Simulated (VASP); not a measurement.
# Where the states of TiFe lie

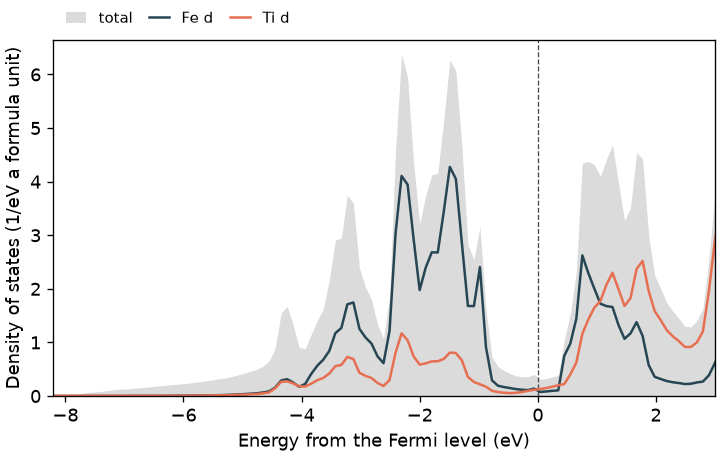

TiFe, cubic, space group Pm3̄m (No. 221); a = 2.931 Å. An r²SCAN+rVV10 calculation by VASP (11 × 11 × 11 k-points). The cell was relaxed with r²SCAN+rVV10. Zero is the Fermi level.

The density of states at the Fermi level is 0.37 per eV and formula unit; within 0.3 eV of it the states are a mix of Ti d (35 %) and Fe d (30 %). The Fermi level lies in a dip, since the 2 eV below it average 2.5. By $\gamma = \pi^2 k_B^2 N(E_F)/3$ this means an electronic heat capacity of 0.86 mJ/(mol K²) times the temperature, before electron–phonon coupling raises it. From about −7.7 eV up to zero the filled states follow one another without a break and hold 12 electrons a formula unit; taken together they are mostly Fe d (about 55 %), then Ti d (15 %). The run's other 8 electrons a formula unit lie deeper. The run allowed for magnetic moments and ended with none. The curves by orbital and the shares of the total count only what lies inside spheres round the atoms; the rest lies between them.

Run time: 37 s on 4 MPI ranks of AMD EPYC 9R45 (Zen 5), shared host (VASP, SCF and DOS, r2SCAN+rVV10, spin-polarised, TiFe, 2 atoms, k-mesh 11×11×11, cutoff 400 eV).
